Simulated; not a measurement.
# Single-point calculation, with input and output: C$_{2}$H$_{8}$N$_{2}$ (charge +1)

- system: C$_{2}$H$_{8}$N$_{2}$, charge +1, multiplicity 10
- method: UHF, mp2/def2-TZVPD

Some settings of this run were made unusual or wrong on purpose. The geometry comes from this level: PBE0-D4/def2-TZVP.

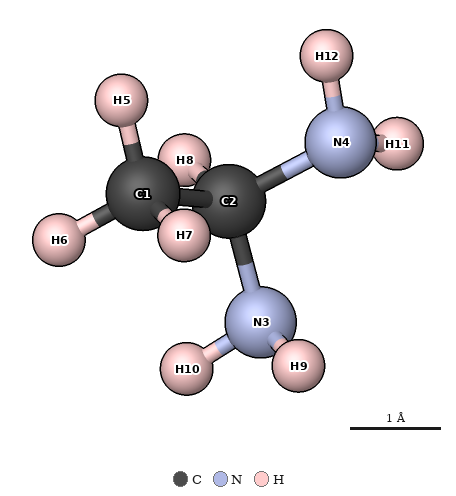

Fig. 1: The input geometry (ball-and-stick view, seen at a tilt; atoms are numbered from 1 in the order of the input). Bond lengths as drawn: C–C 1.52 Å, C–H 1.09 to 1.10 Å, C–N 1.45 Å and H–N 1.01 Å.

### Input
```yaml
crystal:
  periodic: [false, false, false]
  atoms:
    - {symbol: C, position_ang: [-0.592177, 0.993157, -0.451670]}
    - {symbol: C, position_ang: [-0.132717, -0.268652, 0.262932]}
    - {symbol: N, position_ang: [1.026313, -0.098198, 1.118115]}
    - {symbol: N, position_ang: [0.238225, -1.261501, -0.726079]}
    - {symbol: H, position_ang: [-1.476960, 0.806112, -1.068272]}
    - {symbol: H, position_ang: [-0.848375, 1.771427, 0.270948]}
    - {symbol: H, position_ang: [0.205626, 1.362060, -1.101671]}
    - {symbol: H, position_ang: [-0.949729, -0.605209, 0.923798]}
    - {symbol: H, position_ang: [1.798816, 0.256415, 0.563725]}
    - {symbol: H, position_ang: [0.833982, 0.572320, 1.851800]}
    - {symbol: H, position_ang: [0.507525, -2.119941, -0.261319]}
    - {symbol: H, position_ang: [-0.533430, -1.463391, -1.348409]}
basis:
  gaussian: {orbitals: def2-TZVPD, point_charges: [{charge: 2.00, position_ang: [4.471, -0.405, -0.966]}]}
total_charge: 1
magnetization: {spin_polarized: true, initial_magnetization: 9}
hamiltonian: {xc: {name: HF}}
correlation: {method: mp2}
```

Machine: 2 threads of Intel Xeon @ 2.50GHz, 15 GiB of memory available, shared host.

Launch command:
```bash
dft run in.yaml --threads 2 --pin off --events-out ev --progress --plain --max-ram 4352MiB
```

### The program's output
```
Functional definition: HF
  name "HF"
  cite "Fock, Z. Phys. 61, 126 (1930) doi:10.1007/BF01340294"
  parent pbe
  exchange = exact_x
  correlation = 0
1565 factors; integrals over basis functions are off by at most 9.8e-4 eV
mean field evaluation 1: about -5089.5695 eV, gradient 3.5e1 eV
mean field evaluation 2: about -5089.6610 eV, gradient 3.5e1 eV
mean field evaluation 4: about -5098.0479 eV, gradient 7.8e0 eV
mean field evaluation 8: about -5099.8003 eV, gradient 2.4e0 eV
mean field evaluation 16: about -5101.0501 eV, gradient 1.3e0 eV
mean field evaluation 32: about -5101.6740 eV, gradient 1.2e0 eV
mean field evaluation 64: about -5101.5239 eV, gradient 3.6e0 eV
mean field evaluation 96: about -5098.8512 eV, gradient 5.1e0 eV
mean field evaluation 128: about -5098.7498 eV, gradient 4.2e0 eV
a density is far from that of the atoms, so the factors are made again for it
1640 factors; integrals over basis functions are off by at most 9.5e-4 eV
mean field evaluation 160: about -5099.5482 eV, gradient 2.4e0 eV
mean field evaluation 192: about -5101.6931 eV, gradient 1.4e0 eV
mean field evaluation 224: about -5091.7478 eV, gradient 2.8e1 eV
mean field evaluation 256: about -5097.6197 eV, gradient 7.1e0 eV
mean field evaluation 288: about -5100.8529 eV, gradient 1.0e0 eV
mean field -5101.71549298 eV, -187.4845863002 hartree, gradient 2.6e-6 eV, S^2 24.780942; 10 other end points of the search recorded, 0 dependent functions left out
4 core orbitals not correlated: weight in the atoms' cores, before any rotation towards them, 1.000 or more for the frozen orbitals, at most 0.000 for the correlated occupied ones
reference -5101.71549298 eV, -187.4845863002 hartree; 17, 8 occupied and 199, 208 virtual orbitals, 1640 factors
second order -17.07575638 eV of doubles, -0.00000000 eV of singles
Total energy: -5118.79124936 eV, -188.1121087726 hartree
```

### What the run reported

```json
{"quantity": "outcome", "value": "converged"}
{"quantity": "total energy", "value": "−5118.7912 eV"}
{"quantity": "mean-field energy", "value": "−5101.7155 eV"}
{"quantity": "⟨S²⟩", "value": "24.781"}
{"quantity": "SCF solution under orbital rotations", "value": "stable"}
{"quantity": "wall time", "value": "89 s (CPU time 2.8 min)"}
{"quantity": "peak memory", "value": "0.8 GiB"}
```

### What went wrong

A setting was made wrong on purpose: spin. The run converged all the same; its numbers are those of the faulty input and shouldn't be used.
